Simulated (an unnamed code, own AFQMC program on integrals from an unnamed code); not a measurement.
# TiCH5SClO2 (singlet): AFQMC on the coupled-cluster ladder, def2-SVP

Aim: compute TiCH5SClO2 (singlet) with auxiliary-field quantum Monte Carlo on the same integrals as coupled cluster, and set the energies side by side.

Method: def2-SVP, frozen cores; program: unnamed code, Gaussian basis, and an in-house AFQMC program on its integrals; all values are calculated.

The runs, in order: CCSD(T) on RHF; PBE (unrestricted); CCSD(T) on RHF; CCSD(T) on RHF; MP2 on RHF; PBE (unrestricted); r2SCAN (unrestricted); r2SCAN (unrestricted); PBE0 (unrestricted); B3LYP (unrestricted); PBE0 (unrestricted); B3LYP (unrestricted); wB97M-V (unrestricted); B2PLYP (unrestricted); wB97M-V (unrestricted); B2PLYP (unrestricted); Phaseless AFQMC, CISD trial on RHF; UHF.

18 further runs of the same task are left out: 3 that didn't finish, 15 set aside as unsound or not needed.

### Step 1. The system

The geometry is a PBE0/def2-SVP stationary point (not a proven minimum).

11 atoms, charge 0, spin multiplicity 1.

Atoms are counted from 1 here; the program's logs count them from 0.

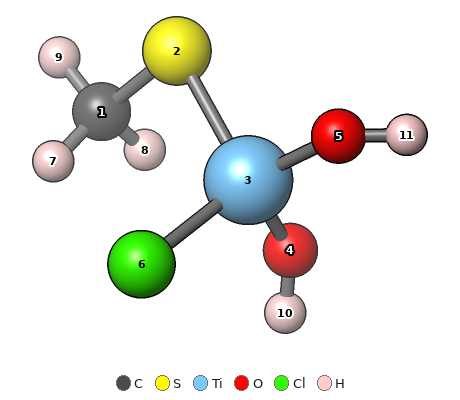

The structure; carbon dark grey, sulfur yellow, titanium blue, oxygen red, chlorine green, hydrogen pink; atoms are numbered from 1 in the order of the file.

### Step 2. CCSD(T) on RHF

in.yaml

```yaml
crystal:
  periodic: [false, false, false]
  atoms:
    - {symbol: C, position_ang: [-1.948040, 0.378915, -0.396308]}
    - {symbol: S, position_ang: [-0.444900, 0.967905, -1.250610]}
    - {symbol: Ti, position_ang: [1.102655, 0.133769, 0.187527]}
    - {symbol: O, position_ang: [0.712555, -1.556198, 0.470432]}
    - {symbol: O, position_ang: [2.656796, 0.370660, -0.591459]}
    - {symbol: Cl, position_ang: [0.937889, 1.194426, 2.123696]}
    - {symbol: H, position_ang: [-2.002607, 0.784086, 0.624246]}
    - {symbol: H, position_ang: [-1.971113, -0.719474, -0.362855]}
    - {symbol: H, position_ang: [-2.815471, 0.739588, -0.966530]}
    - {symbol: H, position_ang: [0.492364, -2.177719, 1.169826]}
    - {symbol: H, position_ang: [3.345272, -0.172959, -0.987266]}
basis:
  gaussian: {orbitals: def2-SVP}
magnetization: {spin_polarized: false}
correlation: {method: ccsd_t, electrons: outside_noble_gas, hamiltonian_folder: ham}
```

The run is started by

```
$ dft run in.yaml --threads 1 --pin off --events-out ev --progress --plain --max-ram 15360MiB --backend cuda --devices 0, --max-vram 18GiB
```

What it wrote, cut to the lines that bear on the results:

```text
Functional definition: HF
  name "HF"
  cite "Fock, Z. Phys. 61, 126 (1930) doi:10.1007/BF01340294"
  parent pbe
[...]
1333 factors; integrals over basis functions are off by at most 1.2e-3 eV
[...]
mean field -51581.79777074 eV, -1895.5961046762 hartree, gradient 2.6e-6 eV, S^2 0.000000; 0 other end points of the search recorded, 0 dependent functions left out
22 core orbitals not correlated: weight in the atoms' cores, before any rotation towards them, 0.989 or more for the frozen orbitals, at most 0.007 for the correlated occupied ones
reference -51581.79777074 eV, -1895.5961046762 hartree; 19, 19 occupied and 93, 93 virtual orbitals, 1333 factors
second order -25.56955823 eV of doubles, -0.00000000 eV of singles
cycle   1  -24.96780867 eV  change    6.0e-1 eV  update   2.6e-1
[...]
cycle  13  -26.28135958 eV  change   -4.5e-5 eV  update   1.7e-5
perturbative correction -1.21759564 eV, -0.0447458145 hartree
Total energy: -51609.29672595 eV, -1896.6066726411 hartree
```

Run time: 2.8 s. Hardware: 1 × NVIDIA H100 80GB HBM3 with 1 thread of AMD EPYC 7R13 (Zen 3), shared host; peak host memory 0.78 GiB.

From the report: correlation -27.4990 eV; T1 0.024; largest double amplitude 0.04.

This run also writes the integrals to the folder ham.

### Step 3. PBE (unrestricted)

in.yaml: that of step 2 with these lines changed.

```diff
@@ -16,3 +16,4 @@
   gaussian: {orbitals: def2-SVP}
-magnetization: {spin_polarized: false}
-correlation: {method: ccsd_t, electrons: outside_noble_gas, hamiltonian_folder: ham}
+magnetization: {spin_polarized: true, initial_magnetization: 0}
+hamiltonian: {xc: {name: PBE}}
+output: {orbitals: {seedname: orbitals}}
```

The run is started by

```
$ dft run in.yaml --threads 1 --pin off --events-out ev --progress --plain --max-ram 5120MiB --backend cpu
```

What it wrote:

```text
Functional definition: PBE
  name "PBE"
  cite "Perdew, Burke & Ernzerhof, Phys. Rev. Lett. 77, 3865 (1996) doi:10.1103/PhysRevLett.77.3865"
  parent pbe
  parameter kappa = 0.804
  parameter beta = 0.06672455060314922
  exchange = pbe_x(kappa = kappa, mu = beta*pi^2/3)
  correlation = pbe_c(beta = beta)
1514 factors; their error is unknown
mean field evaluation 1: about -51640.7780 eV, gradient 6.4e1 eV
mean field evaluation 2: about -51359.3919 eV, gradient 2.7e2 eV
mean field evaluation 4: about -51607.7606 eV, gradient 1.1e2 eV
mean field evaluation 8: about -51656.4300 eV, gradient 8.2e-3 eV
mean field -51656.42999571 eV, -1898.3387883566 hartree, gradient 3.0e-5 eV, S^2 0.000000; 0 other end points of the search recorded, 0 dependent functions left out
reference -51656.43009242 eV, -1898.3387919107 hartree; 41, 41 occupied and 93, 93 virtual orbitals, 1514 factors
Total energy: -51656.43009242 eV, -1898.3387919107 hartree
```

It took 8.5 s on 1 thread of AMD EPYC 7R13 (Zen 3), shared host; peak memory 0.72 GiB.

From the report: ⟨S²⟩ of the determinant 0.000 (pure singlet: 0.00).

### Step 4. CCSD(T) on RHF

in.yaml: that of step 3 with these lines changed.

```diff
@@ -15,5 +15,4 @@
 basis:
-  gaussian: {orbitals: def2-SVP}
-magnetization: {spin_polarized: true, initial_magnetization: 0}
-hamiltonian: {xc: {name: PBE}}
-output: {orbitals: {seedname: orbitals}}
+  gaussian: {orbitals: def2-TZVPP}
+magnetization: {spin_polarized: false}
+correlation: {method: ccsd_t, electrons: outside_noble_gas}
```

The run is started by

```
$ dft run in.yaml --threads 1 --pin off --events-out ev --progress --plain --max-ram 15360MiB --backend cuda --devices 0, --max-vram 18GiB
```

What it wrote, cut to the lines that bear on the results:

```text
Functional definition: HF
  name "HF"
  cite "Fock, Z. Phys. 61, 126 (1930) doi:10.1007/BF01340294"
  parent pbe
[...]
1926 factors; integrals over basis functions are off by at most 1.2e-3 eV
[...]
mean field -51599.73524963 eV, -1896.2552948670 hartree, gradient 2.0e-6 eV, S^2 0.000000; 0 other end points of the search recorded, 0 dependent functions left out
22 core orbitals not correlated: weight in the atoms' cores, before any rotation towards them, 0.988 or more for the frozen orbitals, at most 0.009 for the correlated occupied ones
reference -51599.73524963 eV, -1896.2552948670 hartree; 19, 19 occupied and 270, 270 virtual orbitals, 1926 factors
second order -32.63338619 eV of doubles, -0.00000000 eV of singles
cycle   1  -31.83100263 eV  change    8.0e-1 eV  update   2.4e-1
[...]
cycle  14  -33.22459402 eV  change    2.2e-5 eV  update   7.2e-6
perturbative correction -1.86231121 eV, -0.0684386746 hartree
Total energy: -51634.82215485 eV, -1897.5447148512 hartree
```

Run time: 7 s. Hardware: 1 × NVIDIA H100 80GB HBM3 with 1 thread of AMD EPYC 7R13 (Zen 3), shared host; peak host memory 0.88 GiB.

From the report: correlation -35.0869 eV; T1 0.023; largest double amplitude 0.03.

### Step 5. CCSD(T) on RHF

in.yaml: that of step 4 with these lines changed.

```diff
@@ -15,3 +15,3 @@
 basis:
-  gaussian: {orbitals: def2-TZVPP}
+  gaussian: {orbitals: "def2-QZVPP.json"}
 magnetization: {spin_polarized: false}
```

The command is unchanged.

What it wrote:

```text
Functional definition: HF
  name "HF"
  cite "Fock, Z. Phys. 61, 126 (1930) doi:10.1007/BF01340294"
  parent pbe
  exchange = exact_x
  correlation = 0
Error: with its integrals the run needs 18.47 GiB of memory, and 15.00 GiB are given
refused for memory
```

It took 1.3 s on 1 × NVIDIA H100 80GB HBM3 with 1 thread of AMD EPYC 7R13 (Zen 3), shared host; peak host memory 0.74 GiB.

The run was refused for memory; it gives no energy for the table.

### Step 6. MP2 on RHF

in.yaml: that of step 5 with these lines changed.

```diff
@@ -17,2 +17,2 @@
 magnetization: {spin_polarized: false}
-correlation: {method: ccsd_t, electrons: outside_noble_gas}
+correlation: {method: mp2, electrons: outside_noble_gas}
```

The command is unchanged.

What it wrote:

```text
Functional definition: HF
  name "HF"
  cite "Fock, Z. Phys. 61, 126 (1930) doi:10.1007/BF01340294"
  parent pbe
  exchange = exact_x
  correlation = 0
3393 factors; integrals over basis functions are off by at most 1.0e-3 eV
mean field evaluation 1: about -51592.0851 eV, gradient 6.9e1 eV
mean field evaluation 2: about -51592.2898 eV, gradient 6.9e1 eV
mean field evaluation 4: about -51600.7626 eV, gradient 1.0e1 eV
mean field evaluation 8: about -51601.0284 eV, gradient 9.9e-1 eV
mean field evaluation 16: about -51601.0350 eV, gradient 2.0e-6 eV
mean field -51601.03504556 eV, -1896.3030614866 hartree, gradient 2.3e-6 eV, S^2 0.000000; 0 other end points of the search recorded, 0 dependent functions left out
22 core orbitals not correlated: weight in the atoms' cores, before any rotation towards them, 0.988 or more for the frozen orbitals, at most 0.009 for the correlated occupied ones
reference -51601.03504556 eV, -1896.3030614866 hartree; 19, 19 occupied and 513, 513 virtual orbitals, 3393 factors
second order -35.13631147 eV of doubles, -0.00000000 eV of singles
Total energy: -51636.17135704 eV, -1897.5942971170 hartree
```

Run time: 7 s. Hardware: 1 × NVIDIA H100 80GB HBM3 with 1 thread of AMD EPYC 7R13 (Zen 3), shared host; peak host memory 1.1 GiB.

### Step 7. PBE (unrestricted)

in.yaml: that of step 6 with these lines changed.

```diff
@@ -15,4 +15,5 @@
 basis:
-  gaussian: {orbitals: "def2-QZVPP.json"}
-magnetization: {spin_polarized: false}
-correlation: {method: mp2, electrons: outside_noble_gas}
+  gaussian: {orbitals: def2-TZVP}
+magnetization: {spin_polarized: true, initial_magnetization: 0}
+hamiltonian: {xc: {name: PBE}}
+output: {orbitals: {seedname: orbitals}}
```

Same command.

What it wrote:

```text
Functional definition: PBE
  name "PBE"
  cite "Perdew, Burke & Ernzerhof, Phys. Rev. Lett. 77, 3865 (1996) doi:10.1103/PhysRevLett.77.3865"
  parent pbe
  parameter kappa = 0.804
  parameter beta = 0.06672455060314922
  exchange = pbe_x(kappa = kappa, mu = beta*pi^2/3)
  correlation = pbe_c(beta = beta)
1632 factors; their error is unknown
mean field evaluation 1: about -51653.4840 eV, gradient 7.5e1 eV
mean field evaluation 2: about -51538.0940 eV, gradient 1.7e2 eV
mean field evaluation 4: about -51648.4559 eV, gradient 8.7e1 eV
mean field evaluation 8: about -51673.9186 eV, gradient 1.9e0 eV
mean field evaluation 16: about -51673.9082 eV, gradient 1.2e-3 eV
mean field -51673.90820471 eV, -1898.9811006902 hartree, gradient 4.4e-5 eV, S^2 0.000000; 0 other end points of the search recorded, 0 dependent functions left out
reference -51673.90825693 eV, -1898.9811026092 hartree; 41, 41 occupied and 201, 201 virtual orbitals, 1632 factors
Total energy: -51673.90825693 eV, -1898.9811026092 hartree
```

It took 4.1 s on 1 × NVIDIA H100 80GB HBM3 with 1 thread of AMD EPYC 7R13 (Zen 3), shared host; peak host memory 0.88 GiB.

From the report: ⟨S²⟩ of the determinant 0.000 (pure singlet: 0.00).

### Step 8. r2SCAN (unrestricted)

in.yaml: that of step 7 with these lines changed.

```diff
@@ -15,5 +15,4 @@
 basis:
-  gaussian: {orbitals: def2-TZVP}
+  gaussian: {orbitals: def2-SVP}
 magnetization: {spin_polarized: true, initial_magnetization: 0}
-hamiltonian: {xc: {name: PBE}}
-output: {orbitals: {seedname: orbitals}}
+hamiltonian: {xc: {name: r2SCAN}}
```

The run is started by

```
$ dft run in.yaml --threads 1 --pin off --events-out ev --progress --plain --max-ram 5120MiB --backend cpu
```

What it wrote:

```text
Functional definition: r2SCAN
  name "r2SCAN"
  cite "Furness, Kaplan, Ning, Perdew & Sun, J. Phys. Chem. Lett. 11, 8208 (2020) doi:10.1021/acs.jpclett.0c02405"
  cite "Furness, Kaplan, Ning, Perdew & Sun, J. Phys. Chem. Lett. 11, 9248 (2020) doi:10.1021/acs.jpclett.0c03077"
  parent r2scan
  parameter k0 = 0.174
  parameter k1 = 0.065
  parameter a1 = 4.9479
  exchange = r2scan_x(k0 = k0, k1 = k1, a1 = a1)
  correlation = r2scan_c
1514 factors; their error is unknown
mean field evaluation 1: about -51659.7226 eV, gradient 6.0e1 eV
mean field evaluation 2: about -51358.3196 eV, gradient 2.8e2 eV
mean field evaluation 4: about -51644.2415 eV, gradient 8.6e1 eV
mean field evaluation 8: about -51673.3007 eV, gradient 1.7e0 eV
mean field evaluation 16: about -51673.2504 eV, gradient 3.4e-3 eV
mean field -51673.25035191 eV, -1898.9569250454 hartree, gradient 6.0e-5 eV, S^2 0.000000; 0 other end points of the search recorded, 0 dependent functions left out
reference -51673.25040170 eV, -1898.9569268753 hartree; 41, 41 occupied and 93, 93 virtual orbitals, 1514 factors
Total energy: -51673.25040170 eV, -1898.9569268753 hartree
```

Run time: 18 s. Hardware: 1 thread of AMD EPYC 7R13 (Zen 3), shared host; peak memory 0.72 GiB.

From the report: ⟨S²⟩ of the determinant 0.000 (pure singlet: 0.00).

### Step 9. r2SCAN (unrestricted)

in.yaml: that of step 8 with these lines changed.

```diff
@@ -15,3 +15,3 @@
 basis:
-  gaussian: {orbitals: def2-SVP}
+  gaussian: {orbitals: def2-TZVP}
 magnetization: {spin_polarized: true, initial_magnetization: 0}
```

The run is started by

```
$ dft run in.yaml --threads 1 --pin off --events-out ev --progress --plain --max-ram 15360MiB --backend cuda --devices 0, --max-vram 18GiB
```

What it wrote:

```text
Functional definition: r2SCAN
  name "r2SCAN"
  cite "Furness, Kaplan, Ning, Perdew & Sun, J. Phys. Chem. Lett. 11, 8208 (2020) doi:10.1021/acs.jpclett.0c02405"
  cite "Furness, Kaplan, Ning, Perdew & Sun, J. Phys. Chem. Lett. 11, 9248 (2020) doi:10.1021/acs.jpclett.0c03077"
  parent r2scan
  parameter k0 = 0.174
  parameter k1 = 0.065
  parameter a1 = 4.9479
  exchange = r2scan_x(k0 = k0, k1 = k1, a1 = a1)
  correlation = r2scan_c
1632 factors; their error is unknown
mean field evaluation 1: about -51673.9865 eV, gradient 6.8e1 eV
mean field evaluation 2: about -51547.4624 eV, gradient 2.0e2 eV
mean field evaluation 4: about -51668.5458 eV, gradient 8.0e1 eV
mean field evaluation 8: about -51690.4742 eV, gradient 1.3e0 eV
mean field evaluation 16: about -51690.4555 eV, gradient 9.1e-3 eV
mean field -51690.45550657 eV, -1899.5892028172 hartree, gradient 3.0e-5 eV, S^2 0.000000; 0 other end points of the search recorded, 0 dependent functions left out
reference -51690.45552464 eV, -1899.5892034813 hartree; 41, 41 occupied and 201, 201 virtual orbitals, 1632 factors
Total energy: -51690.45552464 eV, -1899.5892034813 hartree
```

Wall time 5.5 s (1 × NVIDIA H100 80GB HBM3 with 1 thread of AMD EPYC 7R13 (Zen 3), shared host); peak host memory 0.97 GiB.

From the report: ⟨S²⟩ of the determinant 0.000 (pure singlet: 0.00).

### Step 10. PBE0 (unrestricted)

in.yaml: that of step 9 with these lines changed.

```diff
@@ -17,2 +17,3 @@
 magnetization: {spin_polarized: true, initial_magnetization: 0}
-hamiltonian: {xc: {name: r2SCAN}}
+hamiltonian: {xc: {name: PBE0}}
+output: {orbitals: {seedname: orbitals}}
```

Launched as before.

What it wrote:

```text
Functional definition: PBE0
  name "PBE0"
  cite "Adamo & Barone, J. Chem. Phys. 110, 6158 (1999) doi:10.1063/1.478522"
  cite "Perdew, Burke & Ernzerhof, Phys. Rev. Lett. 77, 3865 (1996) doi:10.1103/PhysRevLett.77.3865"
  parent pbe
  parameter a = 0.25
  parameter kappa = 0.804
  parameter beta = 0.06672455060314922
  exchange = (1 - a)*pbe_x(kappa = kappa, mu = beta*pi^2/3) + a*exact_x
  correlation = pbe_c(beta = beta)
1707 factors; their error is unknown
mean field evaluation 1: about -51662.4337 eV, gradient 6.2e1 eV
mean field evaluation 2: about -51536.4398 eV, gradient 2.2e2 eV
mean field evaluation 4: about -51671.3658 eV, gradient 3.4e1 eV
mean field evaluation 8: about -51675.6364 eV, gradient 2.4e-1 eV
mean field evaluation 16: about -51675.8192 eV, gradient 3.5e-3 eV
mean field -51675.81922992 eV, -1899.0513295711 hartree, gradient 7.9e-5 eV, S^2 0.000000; 0 other end points of the search recorded, 0 dependent functions left out
reference -51675.81926787 eV, -1899.0513309659 hartree; 41, 41 occupied and 201, 201 virtual orbitals, 1707 factors
Total energy: -51675.81926787 eV, -1899.0513309659 hartree
```

It took 5.5 s on 1 × NVIDIA H100 80GB HBM3 with 1 thread of AMD EPYC 7R13 (Zen 3), shared host; peak host memory 0.89 GiB.

From the report: ⟨S²⟩ of the determinant 0.000 (pure singlet: 0.00).

### Step 11. B3LYP (unrestricted)

in.yaml: that of step 10 with these lines changed.

```diff
@@ -17,3 +17,2 @@
 magnetization: {spin_polarized: true, initial_magnetization: 0}
-hamiltonian: {xc: {name: PBE0}}
-output: {orbitals: {seedname: orbitals}}
+hamiltonian: {xc: {name: B3LYP}}
```

Same command.

What it wrote, cut to the lines that bear on the results:

```text
Functional definition: B3LYP
  name "B3LYP"
  cite "Stephens, Devlin, Chabalowski & Frisch, J. Phys. Chem. 98, 11623 (1994) doi:10.1021/j100096a001"
  cite "Becke, Phys. Rev. A 38, 3098 (1988) doi:10.1103/PhysRevA.38.3098"
  cite "Lee, Yang & Parr, Phys. Rev. B 37, 785 (1988) doi:10.1103/PhysRevB.37.785"
  cite "Vosko, Wilk & Nusair, Can. J. Phys. 58, 1200 (1980) doi:10.1139/p80-159"
[...]
1699 factors; their error is unknown
[...]
mean field -51696.45707913 eV, -1899.8097565409 hartree, gradient 3.2e-5 eV, S^2 0.000000; 0 other end points of the search recorded, 0 dependent functions left out
reference -51696.45738328 eV, -1899.8097677182 hartree; 41, 41 occupied and 201, 201 virtual orbitals, 1699 factors
Total energy: -51696.45738328 eV, -1899.8097677182 hartree
```

It took 4.4 s on 1 × NVIDIA H100 80GB HBM3 with 1 thread of AMD EPYC 7R13 (Zen 3), shared host; peak host memory 0.89 GiB.

From the report: ⟨S²⟩ of the determinant 0.000 (pure singlet: 0.00).

### Step 12. PBE0 (unrestricted)

in.yaml: that of step 11 with these lines changed.

```diff
@@ -15,4 +15,5 @@
 basis:
-  gaussian: {orbitals: def2-TZVP}
+  gaussian: {orbitals: def2-SVP}
 magnetization: {spin_polarized: true, initial_magnetization: 0}
-hamiltonian: {xc: {name: B3LYP}}
+hamiltonian: {xc: {name: PBE0}}
+output: {orbitals: {seedname: orbitals}}
```

The run is started by

```
$ dft run in.yaml --threads 1 --pin off --events-out ev --progress --plain --max-ram 5120MiB --backend cpu
```

What it wrote:

```text
Functional definition: PBE0
  name "PBE0"
  cite "Adamo & Barone, J. Chem. Phys. 110, 6158 (1999) doi:10.1063/1.478522"
  cite "Perdew, Burke & Ernzerhof, Phys. Rev. Lett. 77, 3865 (1996) doi:10.1103/PhysRevLett.77.3865"
  parent pbe
  parameter a = 0.25
  parameter kappa = 0.804
  parameter beta = 0.06672455060314922
  exchange = (1 - a)*pbe_x(kappa = kappa, mu = beta*pi^2/3) + a*exact_x
  correlation = pbe_c(beta = beta)
1333 factors; integrals over basis functions are off by at most 1.2e-3 eV
mean field evaluation 1: about -51646.0794 eV, gradient 5.7e1 eV
mean field evaluation 2: about -51405.3911 eV, gradient 2.7e2 eV
mean field evaluation 4: about -51654.6653 eV, gradient 2.8e1 eV
mean field evaluation 8: about -51658.2823 eV, gradient 6.0e-1 eV
mean field evaluation 16: about -51658.4772 eV, gradient 8.0e-4 eV
mean field -51658.47717562 eV, -1898.4140208307 hartree, gradient 5.4e-5 eV, S^2 0.000000; 0 other end points of the search recorded, 0 dependent functions left out
reference -51658.47724901 eV, -1898.4140235275 hartree; 41, 41 occupied and 93, 93 virtual orbitals, 1333 factors
Total energy: -51658.47724901 eV, -1898.4140235275 hartree
```

Wall time 12 s (1 thread of AMD EPYC 7R13 (Zen 3), shared host); peak memory 0.72 GiB.

From the report: ⟨S²⟩ of the determinant 0.000 (pure singlet: 0.00).

### Step 13. B3LYP (unrestricted)

in.yaml: that of step 12 with these lines changed.

```diff
@@ -17,3 +17,2 @@
 magnetization: {spin_polarized: true, initial_magnetization: 0}
-hamiltonian: {xc: {name: PBE0}}
-output: {orbitals: {seedname: orbitals}}
+hamiltonian: {xc: {name: B3LYP}}
```

Launched as before.

What it wrote, cut to the lines that bear on the results:

```text
Functional definition: B3LYP
  name "B3LYP"
  cite "Stephens, Devlin, Chabalowski & Frisch, J. Phys. Chem. 98, 11623 (1994) doi:10.1021/j100096a001"
  cite "Becke, Phys. Rev. A 38, 3098 (1988) doi:10.1103/PhysRevA.38.3098"
  cite "Lee, Yang & Parr, Phys. Rev. B 37, 785 (1988) doi:10.1103/PhysRevB.37.785"
  cite "Vosko, Wilk & Nusair, Can. J. Phys. 58, 1200 (1980) doi:10.1139/p80-159"
[...]
1333 factors; integrals over basis functions are off by at most 1.2e-3 eV
[...]
mean field -51678.86608595 eV, -1899.1632994652 hartree, gradient 2.1e-5 eV, S^2 0.000000; 0 other end points of the search recorded, 0 dependent functions left out
reference -51678.86645665 eV, -1899.1633130880 hartree; 41, 41 occupied and 93, 93 virtual orbitals, 1333 factors
Total energy: -51678.86645665 eV, -1899.1633130880 hartree
```

It took 11 s on 1 thread of AMD EPYC 7R13 (Zen 3), shared host; peak memory 0.72 GiB.

From the report: ⟨S²⟩ of the determinant 0.000 (pure singlet: 0.00).

### Step 14. wB97M-V (unrestricted)

in.yaml: that of step 13 with these lines changed.

```diff
@@ -15,4 +15,5 @@
 basis:
-  gaussian: {orbitals: def2-SVP}
+  gaussian: {orbitals: def2-TZVP}
 magnetization: {spin_polarized: true, initial_magnetization: 0}
-hamiltonian: {xc: {name: B3LYP}}
+hamiltonian: {xc: {name: wB97M-V}}
+output: {orbitals: {seedname: orbitals}}
```

The run is started by

```
$ dft run in.yaml --threads 1 --pin off --events-out ev --progress --plain --max-ram 15360MiB --backend cuda --devices 0, --max-vram 18GiB
```

What it wrote, cut to the lines that bear on the results:

```text
Functional definition: wB97M-V
  name "wB97M-V"
  cite "Mardirossian & Head-Gordon, J. Chem. Phys. 144, 214110 (2016) doi:10.1063/1.4952647"
  cite "Becke, J. Chem. Phys. 107, 8554 (1997) doi:10.1063/1.475007"
  cite "Vydrov & Van Voorhis, J. Chem. Phys. 133, 244103 (2010) doi:10.1063/1.3521275"
  # Of w^i u^j: cxij and so on, Table III.
[...]
  gx(w, u) = 1 - cx + cx01*u + cx10*w
  gss(w, u) = css00 + css04*u^4 + css10*w + css20*w^2 + css43*w^4*u^3
  gos(w, u) = cos00 + cos10*w + (cos20 + cos21*u)*w^2 + (cos60 + cos61*u)*w^6
[...]
      + integral(e_c_pw_mod_opposite_spin*gos(b97_w_opposite, b97_u_opposite)) + vv10(b, c)
1680 factors; their error is unknown
371 factors; integrals over basis functions are off by at most 9.0e-6 eV
[...]
mean field -51690.06381466 eV, -1899.5748084051 hartree, gradient 6.3e-5 eV, S^2 0.000000; 0 other end points of the search recorded, 0 dependent functions left out
reference -51690.06387578 eV, -1899.5748106512 hartree; 41, 41 occupied and 201, 201 virtual orbitals, 1680 factors
Total energy: -51690.06387578 eV, -1899.5748106512 hartree
```

It took 12 s on 1 × NVIDIA H100 80GB HBM3 with 1 thread of AMD EPYC 7R13 (Zen 3), shared host; peak host memory 1.1 GiB.

From the report: ⟨S²⟩ of the determinant 0.000 (pure singlet: 0.00).

(Part 1 of 2 ends here.)
